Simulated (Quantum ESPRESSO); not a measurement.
# Electron bands of CsH

CsH, cubic, space group Fm3̄m (No. 225), with a = 6.376 Å. These bands were computed with PBEsol in Quantum ESPRESSO (a plane-wave cutoff of 871 eV). Dots are the computed points. Zero is the top of the valence band.

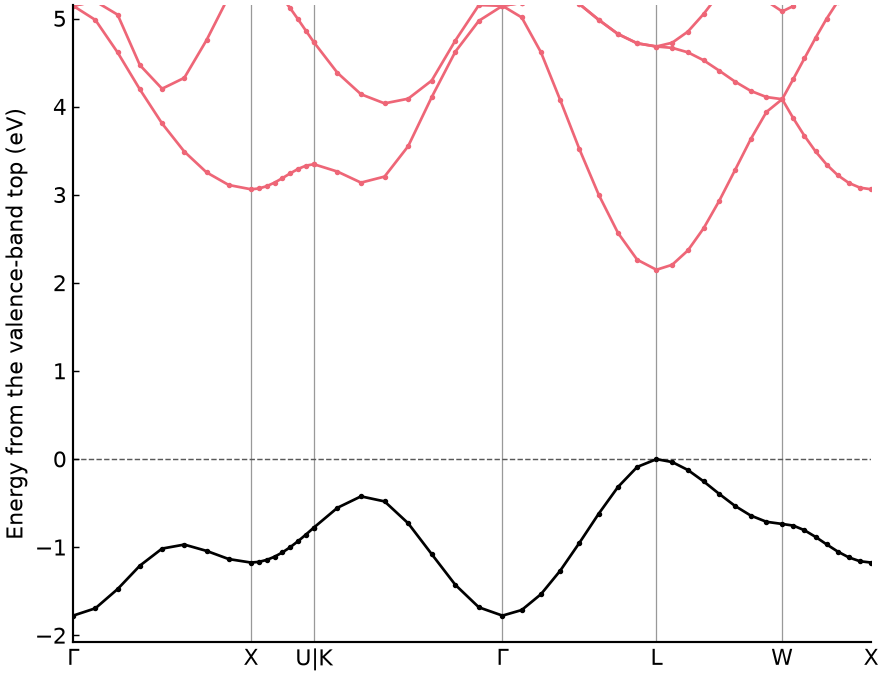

Both band edges lie at L on this path. The gap is 2.15 eV and direct on this path, to within 0.01 eV. The uppermost valence band stands alone and spans 1.8 eV. PBEsol as a rule gives too small a gap, so the measured one is probably larger. The run leaves out spin–orbit coupling, which splits some of these bands by up to a few tenths of an eV.

Measured cost of this study's runs, whether or not they are used above (Quantum ESPRESSO's pw.x, PBEsol, CsH, 2 atoms, cutoff 64 Ry), all on 4 MPI ranks of Arm Neoverse V2, shared host:

| run | k-mesh | wall time |
| --- | --- | --- |
| SCF | 6×6×6 | 3.6 s |
| bands at fixed density | – | 5.6 s |

Each time is that of one step. Some steps read the files of earlier runs, which need not all be listed here.

[This study's Quantum ESPRESSO runs used version 7.5.]
